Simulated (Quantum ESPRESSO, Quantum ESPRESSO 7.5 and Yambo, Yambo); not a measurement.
# A GW chain in Yambo: WSeS (2H monolayer (Janus))

How does a plane-wave GW calculation on WSeS (2H monolayer (Janus)) run from the first input to the gap?

Program: Quantum ESPRESSO 7.5 and Yambo 5.3.0. Level of theory: PBE and many-body steps on it, plane waves. Results are calculated unless marked as measured.

**What was measured.**

- Gap 1.84 eV: optical gap, neutral exciton emission from PL; photoluminescence; 300 K; monolayer (non-encapsulated monolayer on SiO2/Si) (“The Defects Genome of 2D Janus Transition Metal Dichalcogenides”, 2024, arxiv:2403.06165).

This is a report of a sequence of runs, with most program output left out.

### 1. The structure

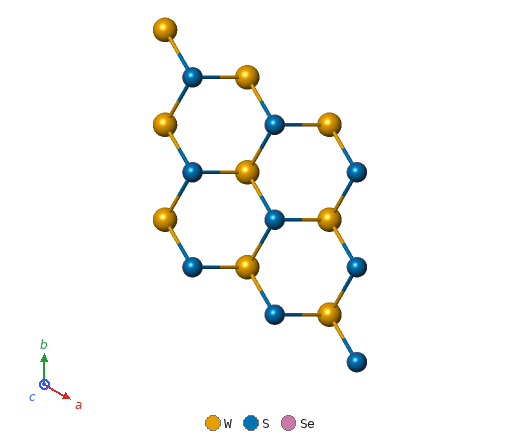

The cell as given, from above (tungsten orange, sulfur blue, selenium pink). 3×3×1 cells are drawn.

The cell holds 3 atoms: 1 W, 1 S and 1 Se. Its edges and angles: a = 3.253 Å, b = 3.253 Å, c = 16.000 Å, α = 90.0°, β = 90.0°, γ = 120.0°. Vacuum lies along c.

The structure was relaxed with PBE. The runs that relaxed it are not among those shown. Spin-orbit coupling is left out unless a step names it.

### 2. Ground state

This step: Quantum ESPRESSO 7.5; DFT, PBE, plane waves, norm-conserving pseudopotentials.

The ground-state density comes first.

pw.in

```
&control
  calculation = 'scf'
  prefix = 'x'
  outdir = 'o'
  pseudo_dir = 'pseudo'
/
&system
  ibrav = 0
  nat = 3
  ntyp = 3
  ecutwfc = 104.0
  nbnd = 27
  force_symmorphic = .true.
/
&electrons
  conv_thr = 1e-10
  electron_maxstep = 80
  mixing_beta = 0.5
/
ATOMIC_SPECIES
  W 183.84 W.upf
  S 32.06 S.upf
  Se 78.971 Se.upf
CELL_PARAMETERS angstrom
  3.2527569928 -0.0000000002 0.0000000000
  -1.6263784962 2.8169701882 0.0000000000
  0.0000000000 0.0000000000 16.0000000000
ATOMIC_POSITIONS crystal
  W 0.3333333333 0.6666666667 0.5036943761
  S 0.6666666667 0.3333333333 0.5997470184
  Se 0.6666666667 0.3333333333 0.3965586055
K_POINTS automatic
  12 12 1 0 0 0
```

Launch:

```
OMP_NUM_THREADS=1 mpirun -n 4 pw.x -nk 4 -in pw.in > pw.out
```

Wall time 37 s (4 MPI ranks of Arm Neoverse V2, shared host); peak memory 0.8 GiB; 2.5 min of CPU time.

This step gave:

```yaml
total_energy: -11571.0337 eV
gap: 1.695 eV
k_of_the_valence_top: 0.3333, 0.3333, 0
k_of_the_conduction_bottom: 0.3333, 0.3333, 0
least_direct_gap: 1.695 eV
```

The gap is direct, at (0.333, 0.333, 0.000).

### 3. Bands along the symmetry lines

The cheap functional maps the bands first; the places of the edges decide which points the dearer methods must see.

pw.in

```
&control
  calculation = 'bands'
  prefix = 'x'
  outdir = 'o'
  pseudo_dir = 'pseudo'
/
&system
  ibrav = 0
  nat = 3
  ntyp = 3
  ecutwfc = 104.0
  nbnd = 28
  force_symmorphic = .true.
/
&electrons
  conv_thr = 1e-9
  electron_maxstep = 80
  diago_full_acc = .true.
  diago_thr_init = 5e-6
/
ATOMIC_SPECIES
  W 183.84 W.upf
  S 32.06 S.upf
  Se 78.971 Se.upf
CELL_PARAMETERS angstrom
  3.2527569928 -0.0000000002 0.0000000000
  -1.6263784962 2.8169701882 0.0000000000
  0.0000000000 0.0000000000 16.0000000000
ATOMIC_POSITIONS crystal
  W 0.3333333333 0.6666666667 0.5036943761
  S 0.6666666667 0.3333333333 0.5997470184
  Se 0.6666666667 0.3333333333 0.3965586055
K_POINTS crystal
  25
  0.00000000 0.00000000 0.00000000 1
  0.06250000 0.00000000 0.00000000 1
  0.12500000 0.00000000 0.00000000 1
  0.18750000 0.00000000 0.00000000 1
  0.25000000 0.00000000 0.00000000 1
  0.31250000 0.00000000 0.00000000 1
  0.37500000 0.00000000 0.00000000 1
  0.43750000 0.00000000 0.00000000 1
  0.50000000 0.00000000 0.00000000 1
  0.47916667 0.04166667 0.00000000 1
  0.45833333 0.08333333 0.00000000 1
  0.43750000 0.12500000 0.00000000 1
  0.41666666 0.16666666 0.00000000 1
  0.39583333 0.20833333 0.00000000 1
  0.37500000 0.25000000 0.00000000 1
  0.35416666 0.29166666 0.00000000 1
  0.33333333 0.33333333 0.00000000 1
  0.29166666 0.29166666 0.00000000 1
  0.25000000 0.25000000 0.00000000 1
  0.20833333 0.20833333 0.00000000 1
  0.16666666 0.16666666 0.00000000 1
  0.12500000 0.12500000 0.00000000 1
  0.08333333 0.08333333 0.00000000 1
  0.04166667 0.04166667 0.00000000 1
  0.00000000 0.00000000 0.00000000 1
```

The job ended after 14 s (4 MPI ranks; peak memory 0.56 GiB).

This step gave:

```yaml
gap: 1.695 eV
k_of_the_valence_top: 0.3333, 0.3333, 0
k_of_the_conduction_bottom: 0.3333, 0.3333, 0
least_direct_gap: 1.695 eV
```

The gap is 1.695 eV, as in the run before at this level.

The electronic bands at the labelled points (eV, zero at the top of the highest filled band):

| point | band 19 | band 20 | band 21 | band 22 | band 23 | band 24 | band 25 | band 26 |
| --- | --- | --- | --- | --- | --- | --- | --- | --- |
| Γ | -2.21 | -1.27 | -1.27 | -0.07 | 2.90 | 2.90 | 3.13 | 3.13 |
| M | -3.19 | -2.12 | -1.03 | -0.90 | 2.61 | 2.95 | 3.82 | 4.53 |
| K | -3.78 | -3.24 | -2.32 | 0.00 | 1.70 | 3.10 | 3.74 | 5.17 |
| Γ | -2.21 | -1.27 | -1.27 | -0.07 | 2.90 | 2.90 | 3.13 | 3.13 |

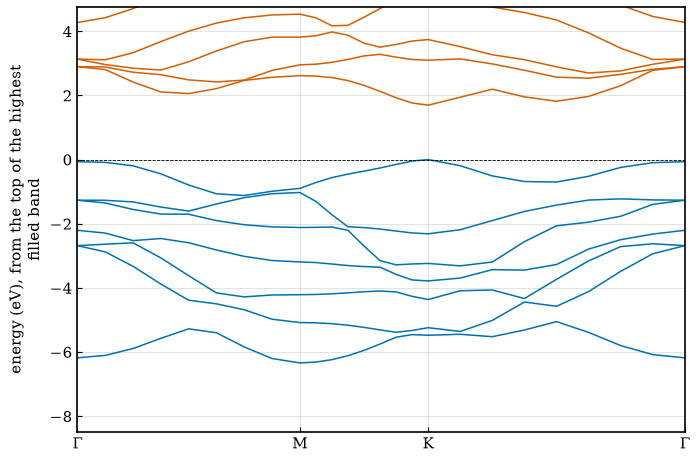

Electronic bands along the path; lines of filled and empty bands in two colours.

### 4. Empty states on the mesh, 6×6×1 mesh, 90 bands

The sums over transitions need many empty states on a uniform mesh; this step solves for them.

pw.in

```
&control
  calculation = 'nscf'
  prefix = 'x'
  outdir = 'o'
  pseudo_dir = 'pseudo'
/
&system
  ibrav = 0
  nat = 3
  ntyp = 3
  ecutwfc = 104.0
  nbnd = 90
  force_symmorphic = .true.
/
&electrons
  conv_thr = 1e-9
  electron_maxstep = 80
  diago_full_acc = .true.
  diago_thr_init = 5e-6
/
ATOMIC_SPECIES
  W 183.84 W.upf
  S 32.06 S.upf
  Se 78.971 Se.upf
CELL_PARAMETERS angstrom
  3.2527569928 -0.0000000002 0.0000000000
  -1.6263784962 2.8169701882 0.0000000000
  0.0000000000 0.0000000000 16.0000000000
ATOMIC_POSITIONS crystal
  W 0.3333333333 0.6666666667 0.5036943761
  S 0.6666666667 0.3333333333 0.5997470184
  Se 0.6666666667 0.3333333333 0.3965586055
K_POINTS automatic
  6 6 1 0 0 0
```

It took 24 s on 4 MPI ranks; peak memory 0.93 GiB; 97 s of CPU time.

This step gave:

- gap: 1.695 eV
- k of the valence top: 0.3333, 0.3333, 0
- k of the conduction bottom: 0.3333, 0.3333, 0
- least direct gap: 1.695 eV
- k points computed: 7
- lowest point of the top converged band, above the valence top: 31.41 eV

On this mesh the gap is 1.695 eV.

### 5. Conversion and set-up

This step: Yambo 5.3.0; conversion and set-up on PBE, plane waves, norm-conserving pseudopotentials.

The states are converted to the many-body program's format and the q mesh is built.

Launch:

```
(cd o/x.save; p2y > p2y.log; mv SAVE ../..); yambo > setup.log
```

### 6. Screening and self-energy, 6×6×1 mesh, 90 bands, screening to 108.8 eV

G0W0 replaces the xc potential by the self-energy, built once from these orbitals. Only a window of levels is corrected, while the sums run over the empty bands that the input names.

This step: G0W0 on PBE, plane waves, norm-conserving pseudopotentials.

gw1.in

```
HF_and_locXC
gw0
dyson
ppa
em1d
rim_cut
rim_w
RandQpts= 3000000
RandGvec= 100 RL
CUTGeo= "slab z"
RandGvecW= 9 RL
EXXRLvcs= 104 Ry
VXCRLvcs= 416 Ry
Chimod= "HARTREE"
% BndsRnXp
 1 | 90 |
%
NGsBlkXp= 8 Ry
% LongDrXp
 1 | 1 | 0 |
%
% GbndRnge
 1 | 90 |
%
DysSolver= "n"
ExtendOut
PPAPntXp= 27.21138 eV
% QPkrange
 7 | 7 | 21 | 24 |
 1 | 1 | 21 | 24 |
%
```

Launch:

```
OMP_NUM_THREADS=2 mpirun -n 2 yambo -F gw1.in -J gw1 -C gw1 > gw1.log
```

This step gave:

* G0W0 gap on the points computed: 2.668 eV
* starting gap on the mesh: 1.695 eV
* k of the valence top: 0.3333, 0.3333, 0
* k of the conduction bottom: 0.3333, 0.3333, 0
* least direct G0W0 gap on the computed points: 2.668 eV
* Z at the valence top: 0.7540
* Z at the conduction bottom: 0.7509

The gap on the mesh goes from 1.70 eV to 2.67 eV, a correction of +0.97 eV.

Limits: finite bands, cutoff and mesh; no spin-orbit coupling. v1 is the top filled band, c1 the lowest empty one. Levels before and after the correction, in eV, zero at the valence-band top of each column:

|  | conduction bottom | valence top |
| --- | --- | --- |
| Kohn-Sham | 1.70 | 0.00 |
| G0W0 | 2.67 | 0.00 |

|  | level | energy (eV) |
| --- | --- | --- |
| Kohn-Sham | (0.333 0.333 0) v2 | -2.315 |
| Kohn-Sham | (0.333 0.333 0) v1 | 0.000 |
| Kohn-Sham | (0.333 0.333 0) c1 | 1.695 |
| Kohn-Sham | (0.333 0.333 0) c2 | 3.098 |
| G0W0 | (0.333 0.333 0) v2 | -2.829 |
| G0W0 | (0.333 0.333 0) v1 | 0.000 |
| G0W0 | (0.333 0.333 0) c1 | 2.668 |
| G0W0 | (0.333 0.333 0) c2 | 3.983 |

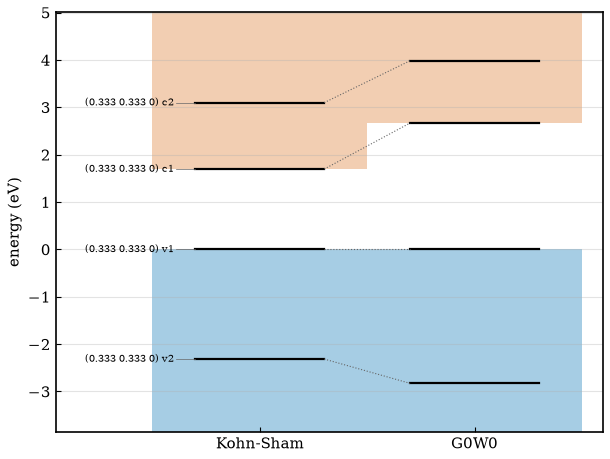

Levels before and after the correction. Shaded: valence and conduction bands.

### 7. Where the time went

Times are wall times on the hardware named with each run, good to a factor of about two.

| step | time | memory (GiB) |
| --- | --- | --- |
| ground state | 37 s | 0.8 |
| bands along the symmetry lines | 14 s | 0.56 |
| empty states on the mesh | 24 s | 0.93 |

### 8. Summary of results

| Quantity | Value |
| --- | --- |
| PBE gap | 1.70 eV, direct |
| G0W0 gap on the mesh | 2.67 eV |
| GW settings | 6×6×1 mesh, 90 bands, screening to 108.8 eV, Godby-Needs plasmon pole |
| known limits | not at the basis limit; no spin-orbit coupling |

**Reading.** G0W0 moves the gap on the mesh from 1.70 eV to 2.67 eV (+0.97 eV), with Z of 0.75 and 0.75 at the edges. Only 2 of the mesh's irreducible points were corrected, so a valley elsewhere could overtake. The dearest step here is «screening and self-energy». Against experiment, by G0W0@PBE: the direct gap of 2.67 eV lies +0.83 eV from the measured 1.84 eV (exciton, 300 K, 2024). An exciton line or allowed optical edge lies below the quasiparticle gap by the binding energy; a forbidden edge can push the onset above it. The computed sheet is free-standing; a substrate or cover screens it further and lowers both gap and binding, while the exciton line moves little. The calculation has static nuclei and no excitons; a measured gap holds zero-point and thermal motion, which mostly lowers it. A miss this large is more than these effects usually give: the weak screening of a free sheet binds excitons tightly, and optical edges lie far under the quasiparticle gap. With atoms this heavy the missing spin-orbit coupling can matter too. Bands and cutoff are finite, so the gap is not at the basis limit. The miss can reach some tenths of an eV and take either sign; the mesh is an error of its own. In the G0W0 run levels were corrected at 2 k points alone, so a gap called «on the mesh» is the least over those, and an edge elsewhere would be missed.

[Paths, hosts, dates, memory and timing lines, banners, echoed tables and standing remarks are left out of the program output.]

[Logs are printed without paths, hosts, clocks, repeated set-up lines and the standing remarks that a program may print on its own settings, such as how far it seeks lower states.]

[Runs of the session that timed out or met a known fault of the program may be left out.]

[Hosts, paths, dates, database ids (printed as entryN), source tags and the programs' standing remarks are cut or masked in the printed files.]
